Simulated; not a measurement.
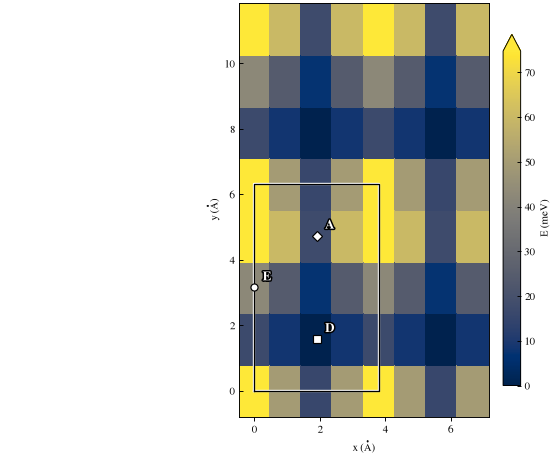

CO on a Si(100) slab cut from the P6_3/mmc phase, its upper half relaxed before the scan (16 atoms of substrate and one adsorbate in a 2 × 1 cell). CO (O end down) is moved over the surface cell at a fixed height above a rigid substrate; the origin of the map has the adsorbate above Si13; the height is held at 3.10 Å. Places are given modulo a cell vector. The map is drawn in real space over the plane of the surface. The grid has 4 × 4 points; 12 points were computed and 4 follow by symmetry. Places are given in fractions of the 1 × 1 surface cell. All energies are given in meV relative to the lowest grid point. At a fixed height the lowest place need not be the adsorption site. Level of theory: DFT PBE+D3(BJ), scalar-relativistic, plane waves, PAW. Settings: cutoff 420 eV, k-mesh 4×4×1, gaussian smearing 0.05 eV, no spin polarisation.

Drawn: one coloured cell a grid point, the outline of one cell of the 2 × 2 shown, one colour for all values above the top of the scale, lettered points.

Is D the lowest point of the computed grid?

Answer. Yes. D, at (2/4, 1/4) of the cell vectors, has the lowest energy of the grid.

Rank the lettered points by energy, lowest first.

Answer. D (0 meV), A (17 meV), E (42 meV).

PAW datasets: the set soft_1.

Timing: a run of the calculation behind this (18 atoms in its input) took 26 min on one thread of Arm Neoverse N1. Launch command: `dft run input.yaml --threads 1 --pin off --max-ram 3072MiB --backend cpu --events-out ev --progress --plain --runs-dir out`. The host was shared, and the program was a development build.
